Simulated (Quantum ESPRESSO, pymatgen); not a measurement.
# The cell of YSF by four functionals, against the measured one

YSF (space group P6₃/mmc, No. 194); a = 4.051 Å and c = 16.670 Å, as measured (Zeitschrift fuer Anorganische und Allgemeine Chemie 625, 1700 (1999)). The cell and the atoms were relaxed at zero pressure with four functionals in Quantum ESPRESSO.

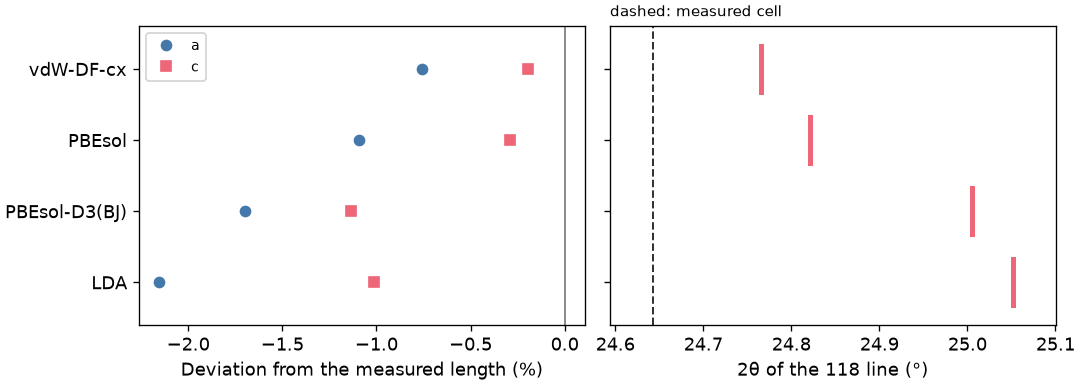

The volume deviates by −5.2 % with LDA, the smallest cell, to −1.7 % with vdW-DF-cx, the largest. The dispersion correction in PBEsol-D3(BJ) makes the cell's volume 2.1 % smaller than with PBEsol alone. In a powder pattern that matters: with X-rays of 0.6199 Å the (118) line stands at 24.64° for the measured cell and between 24.76° and 25.05° for the computed ones. The computed cells leave out thermal expansion and zero-point motion, which usually make a real cell slightly larger; the temperature of the measurement isn't recorded.

```
   functional  a (Å)   c (Å)  volume (%)
     measured  4.051  16.670            
          LDA  3.964  16.501        −5.2
PBEsol-D3(BJ)  3.982  16.481        −4.5
       PBEsol  4.007  16.622        −2.5
    vdW-DF-cx  4.021  16.638        −1.7
```

Measured cost of the runs behind these results (YSF), on shared hosts:

| program | run | level | atoms | k-mesh | cutoff | hardware | wall time |
| --- | --- | --- | --- | --- | --- | --- | --- |
| pymatgen | X-ray powder pattern | – | – | – | – | 4 threads of Arm Neoverse V2 | 1.7 s |
| Quantum ESPRESSO's pw.x | cell relaxation | PBEsol | 12 | 8×8×2 | 544.2 eV | 4 MPI ranks of Arm Neoverse V1 | 7 min |
| Quantum ESPRESSO's pw.x | cell relaxation | LDA | 12 | 8×8×2 | 544.2 eV | 4 MPI ranks of Arm Neoverse V1 | 7.6 min |
| Quantum ESPRESSO's pw.x | cell relaxation | PBEsol-D3(BJ) | 12 | 8×8×2 | 544.2 eV | 4 MPI ranks of Arm Neoverse V1 | 6.6 min |
| Quantum ESPRESSO's pw.x | cell relaxation | vdW-DF-cx | 12 | 8×8×2 | 544.2 eV | 4 MPI ranks of Arm Neoverse V1 | 8.6 min |

[This study's Quantum ESPRESSO runs used version 7.5.]
